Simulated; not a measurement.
# Cl on the O site in SrO: how the atoms around it move

Cl on the O site in SrO, a crystal with space group Fm3̄m: charge state +1, in a supercell of 24 atoms. The atoms were relaxed with PBEsol.

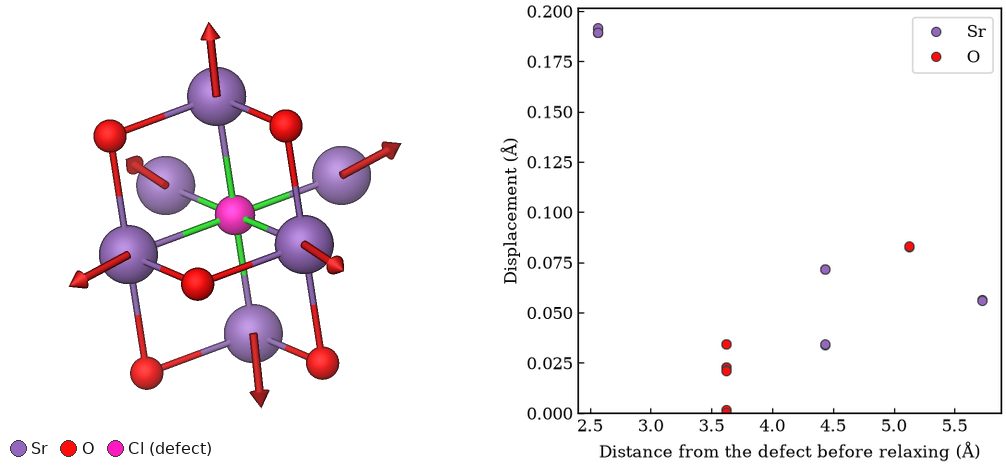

Left: the surroundings of the defect before relaxing, with arrows 8 times as long as the displacements. Right: how far each other atom moves.

The nearest neighbours of the Cl atom are six Sr. Their distance from it grows from 2.56 to 2.75 Å on average. The largest displacement of another atom is 0.19 Å; beyond 3.6 Å, half the shortest distance between a defect and its periodic image, no atom moves by more than 0.09 Å.

The run (relaxation of atoms, PBEsol, Sr12ClO11, 24 atoms, charge +1, k-mesh 1×1×1, cutoff 420 eV) took 20 s on 2 threads of Arm Neoverse N1, shared host.
